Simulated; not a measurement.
## Ba$_{4}$As$_{2}$O: single-point calculation

System: Ba$_{4}$As$_{2}$O (I4/mmm, 7 atoms in the cell).
Method: DFT, PBE, plane waves, PAW, no spin polarisation.

The structure derives from a Materials Project entry. The geometry comes from this level: r2SCAN (a point of a series of volumes). It belongs to a series of runs on one base structure; here: volume +12%.

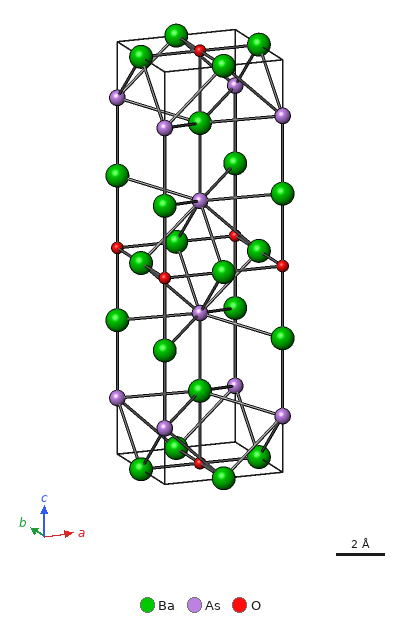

*The structure as given in the input (ball-and-stick view of the cell 2 times as large as that of the calculation, set on its symmetry axes, seen slightly off an axis). An atom can appear more than once, as a periodic image.*

Results in brief

```tsv
quantity	value
outcome	converged
space group (tolerance 0.01 Å)	I4/mmm (139)
electrons treated	76
free energy	−34083.3079 eV
Fermi energy	7.300 eV
gap on the k-point mesh	0.83 eV
pressure	−3.05 GPa
largest force (length of the vector)	0.073 eV/Å
hardware	2 threads of Arm Neoverse V1, 24 GiB of memory available, shared host
wall time	3.1 s (CPU time 6 s)
peak memory	0.42 GiB
```

Warnings of the run: the cutoff is below the recommended one.

The input
```yaml
crystal:
  lattice:
    - [-2.6798952974, 2.6798952974, 9.0049043513]
    - [2.6798952974, -2.6798952974, 9.0049043513]
    - [2.6798952974, 2.6798952974, -9.0049043513]
  atoms:
    - { symbol: Ba, position: [0.6753478544, 0.6753478544, 0.0] }
    - { symbol: Ba, position: [0.3246521456, 0.3246521456, 0.0] }
    - { symbol: Ba, position: [0.5, 0.0, 0.5] }
    - { symbol: Ba, position: [0.0, 0.5, 0.5] }
    - { symbol: As, position: [0.864014304, 0.864014304, 0.0] }
    - { symbol: As, position: [0.135985696, 0.135985696, 0.0] }
    - { symbol: O, position: [0.5, 0.5, 0.0] }
kpoints:
  mp_grid: { grid: [4, 4, 4] }
hamiltonian:
  xc: pbe
scf:
  occupations: { method: fermi_dirac, width: 0.02 }
  n_extra_bands: 5
output:
  forces: true
  stress: true
  eigenvalues: true
basis:
  ecutwfc: 260
```

Launched with:
```bash
dft run input.yaml --threads 2 --pin off --max-ram 3686MiB --backend cpu --events-out ev --progress --plain --runs-dir out
```

What the program printed
```
Warning: basis.ecutwfc = 260 eV is below the records' recommended 420 eV, and the density's cutoff is lower with it unless basis.ecutrho_ratio is high enough to keep the records' density cutoff: compare with a run at a higher cutoff
basis.fft_grid_basis auto: the FFT boxes are laid along the combinations [[1, 0, 1], [0, 1, 1], [0, 0, 1]] of the cell's own vectors, 5.360, 5.360 and 9.770 Å long. The dense box has 30×30×54 points. Along the cell's own vectors, as sized, it would have 54×54×54, 3.24 times as many. Of the 16 symmetry operations that the crystal satisfies within crystal.symmetry.tolerance (time reversal apart; of a slab, those that keep its plane) the dense box along the cell's own vectors carries 16, and the one as laid loses 12 of those. basis.fft_grid_basis: typed keeps the cell's own vectors: state it where this run's energies or levels are differenced outside the engine with another run's, or held beside a run that keeps those vectors.
scf.n_extra_bands = 5 over 38 filled bands (N_el = 76.0): the run solves 43 bands
Engine: dft, aarch64-unknown-linux-gnu
Pseudopotentials: kind: paw
Pseudopotential: Ba, paw, valence charge 10, recommended cutoff 420 eV (normal), Ba.paw
Pseudopotential: As, paw, valence charge 15, recommended cutoff 420 eV (normal), As.paw
Pseudopotential: O, paw, valence charge 6, recommended cutoff 420 eV (normal), O.paw
Functional definition: PBE
  parameter kappa = 0.804
  parameter beta = 0.06672455060314922
  exchange = pbe_x(kappa = kappa, mu = beta*pi^2/3)
  correlation = pbe_c(beta = beta)
Crystal: 7 atoms, lattice volume = 258.687 Å³
Basis set: ecut = 260 eV, 2451 PW (Γ), FFT grids on a1+a3, a2+a3, a3, exchange–correlation on 60×60×108 points (8 copies of the dense FFT grid, shifted against one another)
Bands: 43, of which v1, the nominal top of the filled ones, is band 38 counted from 1 (37 counted from 0)
Symmetry: 16 space group operations
Space group: I4/mmm (ITA 139), of the structure as read, at distance tolerance 6.4e-5 Å
k-points: 13 of 64
Non-local potential: Ba, projectors of the file, l = 0: 3, l = 1: 2, l = 2: 2, l = 3: 2
Non-local potential: As, projectors of the file, l = 0: 2, l = 1: 2, l = 2: 3, l = 3: 1
Non-local potential: O, projectors of the file, l = 0: 2, l = 1: 2, l = 2: 1
PAW form: soft (Blöchl's): semilocal exchange-correlation on the pseudo side does not see the compensation charge
PAW one-centre angular grid: Ba, 194 points (default); XC on 64 Gauss nodes
PAW one-centre angular grid: As, 590 points (default); XC on 64 Gauss nodes
PAW one-centre angular grid: O, 110 points (default); XC on 64 Gauss nodes
Initial density: superposition of atomic densities (neutral atoms: chi_scale 0, normalization atom), corrected by the library's trained network
Initial wavefunctions: pseudopotential atomic-orbital guess
Functional: x = pbe(κ = 0.804, μ = 0.2195149727645171), c = pbe(β = 0.06672455060314922)
SCF iter   1: F=—  HF=-34083.419436 eV  |F-HF|=—  |Δ(HF+E_count)|=         —  Δρ=1.41e-2  dr2=2.40e-1  ethr=1.77e-3  ⟨swp⟩=11.7  Hψ=2502  notcnv=0
preconditioner: auto → Resta (q_TF=auto, 2.224 Å⁻¹)  ε∞=3.4  [insulator: Δε(μ)=0.842 eV  Ē_g=10.120 eV  σ=0.020 eV  W_gap=1.00  n_scr=50 (ndim 8)  ℏωp=15.7 eV  f_vac=0.011  D(μ)=0.00/eV (n_scr^D=0)  ε∞_Penn≈3.4]
SCF iter   2: F=—  HF=-34083.322266 eV  |F-HF|=—  |Δ(HF+E_count)|=   9.72e-2  Δρ=6.67e-3  dr2=1.07e-1  ethr=3.16e-4  ⟨swp⟩=2.5  Hψ=1218  notcnv=0  defer=9
SCF iter   3: F=—  HF=-34083.307495 eV  |F-HF|=—  |Δ(HF+E_count)|=   1.48e-2  Δρ=3.25e-3  dr2=8.09e-3  ethr=1.41e-4  ⟨swp⟩=2.3  Hψ=896  notcnv=0  defer=11
SCF iter   4: F=—  HF=-34083.307703 eV  |F-HF|=—  |Δ(HF+E_count)|=   2.08e-4  Δρ=1.12e-3  dr2=8.12e-4  ethr=1.06e-5  ⟨swp⟩=2.0  Hψ=1015  notcnv=0  defer=10
SCF iter   5: F=—  HF=-34083.307757 eV  |F-HF|=—  |Δ(HF+E_count)|=   5.41e-5  Δρ=2.60e-4  dr2=7.20e-5  ethr=1.07e-6  ⟨swp⟩=2.0  Hψ=1028  notcnv=0  defer=10
SCF iter   6: F=—  HF=-34083.307868 eV  |F-HF|=—  |Δ(HF+E_count)|=   1.11e-4  Δρ=4.47e-5  dr2=6.87e-6  ethr=9.47e-8  ⟨swp⟩=2.0  Hψ=836  notcnv=0  defer=10
SCF iter   7: F=—  HF=-34083.307872 eV  |F-HF|=—  |Δ(HF+E_count)|=   3.58e-6  Δρ=7.48e-6  dr2=2.81e-7  ethr=9.05e-9  ⟨swp⟩=2.6  Hψ=972  notcnv=0  defer=10
SCF iter   8: F=-34083.307872 eV  HF=-34083.307872 eV  |F-HF|=2.65e-8  |Δ(HF+E_count)|=   1.75e-7  Δρ=2.25e-6  dr2=5.69e-8  ethr=1.32e-10  ⟨swp⟩=8.4  Hψ=2031  notcnv=0
SCF 1 converged in 8 iterations: F = -34083.307872 eV  dr2 = 5.69e-8
  greatest PAW one-centre occupation: 0.999 electrons in one spin orbital (limit 2), on the As atom at site 5 (counted from 0), in its partial waves of l = 2
SCF converged after 8 iterations
Free energy (F): -34083.307872 eV
Harris-Foulkes:  -34083.307872 eV  (|F-HF|=2.65e-8)
Internal energy: -34083.307872 eV  (E = F + TS)
E sigma→0 (E₀):  -34083.307872 eV
Fermi energy:    7.299562 eV
--- Per-component energies (eV) ---
  E_band       = -791.192883
  E_kinetic    = 1052.819738
  E_local      = -6249.341043  (includes V_loc(G=0)·N_el)
  E_nonlocal   = -1054.272984
  E_hartree    = 3002.464266
  E_xc         = -904.871625
  E_vxc        = -795.460439  (∫ρ·V_xc dr)
  E_paw        = -24746.443534  (= ΣΔE_a)
  E_vpaw       = 250.117736  (= ΣTr[D̂ρ^β])
  E_aug_tail   = 0.012473  (compensation charges beyond the density's cutoff)
  E_ewald      = -5183.675163
  E_smearing   = -0.000000  (= −TS)
  E_closure    = -0.000000  (closes the sum)
  Σ components = -34083.307872   (vs F -34083.307872, Δ=0.00e0)
--- Forces (eV/Å), atoms counted from 1 ---
  atom   1  Ba    -0.00000000     0.00000000     0.07316644
  atom   2  Ba    -0.00000000     0.00000000    -0.07316644
  atom   3  Ba     0.00000000     0.00000000     0.00000000
  atom   4  Ba     0.00000000     0.00000000     0.00000000
  atom   5  As    -0.00000000    -0.00000000     0.02915907
  atom   6  As    -0.00000000    -0.00000000    -0.02915907
  atom   7  O      0.00000000     0.00000000     0.00000000
  max |Σ_I F_I| component: 1.39e-17 eV/Å
--- Stress (GPa, compression-positive) ---
       -3.072070      -0.000000       0.000000
       -0.000000      -3.072070       0.000000
       -0.000000       0.000000      -3.016625
  P = ⅓ Tr σ = -3.0536 GPa (-30.536 kbar)
--- Band table (eV; the first three rows and the last of 13) ---
  k-point 0: bands = ["-27.5558", "-27.5536", "-27.5506", "-27.5456", "-27.5456", "-27.5450", "-27.5349", "-27.5349", "-27.5289", "-27.5227", "-21.2735", "-21.2584", "-20.5996", "-20.3921", "-10.0327", "-6.5464", "-6.4637", "-6.4637", "-6.4495", "-6.4495", "-6.4292", "-6.1957", "-6.1957", "-5.8336", "-5.6546", "-5.3698", "-5.3698", "-1.8563", "-1.5720", "4.4535", "5.2554", "5.3594", "5.3594", "6.2971", "6.2971", "6.7138", "6.7816", "6.7816", "7.9071", "8.0864", "8.2365", "8.5273", "8.6571"]
  k-point 1: bands = ["-27.5586", "-27.5546", "-27.5533", "-27.5529", "-27.5364", "-27.5356", "-27.5326", "-27.5318", "-27.5297", "-27.5265", "-21.2684", "-21.2599", "-20.5449", "-20.4402", "-10.3169", "-6.5640", "-6.5099", "-6.4996", "-6.3996", "-6.3797", "-6.3760", "-6.1783", "-5.7955", "-5.7610", "-5.6988", "-5.4531", "-5.2902", "-1.6665", "-1.6164", "4.2415", "4.4843", "4.5895", "5.7292", "5.8244", "5.9242", "6.1600", "6.3080", "6.4674", "8.3677", "8.9391", "9.0486", "9.1340", "9.3908"]
  k-point 2: bands = ["-27.5599", "-27.5586", "-27.5512", "-27.5511", "-27.5392", "-27.5363", "-27.5330", "-27.5326", "-27.5323", "-27.5295", "-21.2629", "-21.2625", "-20.4885", "-20.4882", "-10.5731", "-6.5568", "-6.5158", "-6.4468", "-6.4429", "-6.4329", "-6.3978", "-6.3767", "-5.7415", "-5.7345", "-5.2635", "-5.1947", "-5.1497", "-1.7336", "-1.5697", "3.7653", "3.7699", "4.0253", "5.8066", "5.8480", "6.1550", "6.3578", "6.3873", "6.3951", "8.3624", "8.6817", "9.3446", "9.6005", "9.6556"]
  k-point 12: bands = ["-27.5531", "-27.5457", "-27.5442", "-27.5399", "-27.5373", "-27.5373", "-27.5321", "-27.5321", "-27.5307", "-27.5283", "-21.2711", "-21.2587", "-20.5988", "-20.3911", "-10.0312", "-6.5725", "-6.5151", "-6.5151", "-6.3777", "-6.3777", "-6.3597", "-6.2133", "-6.2133", "-5.8921", "-5.6545", "-5.3694", "-5.3694", "-1.7696", "-1.6269", "4.4639", "5.3754", "5.3754", "5.3864", "6.1670", "6.1670", "6.2237", "6.8746", "6.8746", "7.7058", "8.2722", "8.2763", "8.7967", "9.3341"]
```

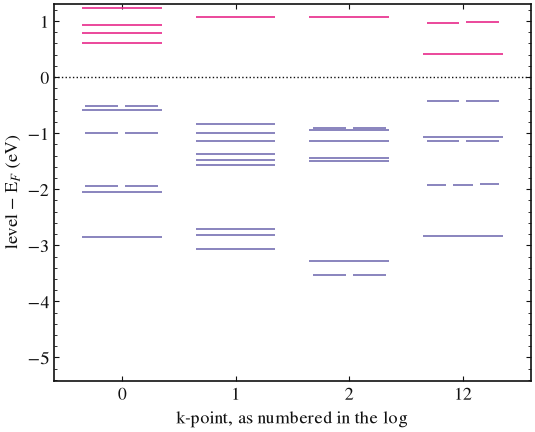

*Kohn–Sham levels near the Fermi level (dotted) at the few k-points that the log prints; levels within 0.02 eV of each other stand side by side.*

Among these points the highest filled and lowest empty levels are 0.83 eV apart, which is the gap on the mesh.
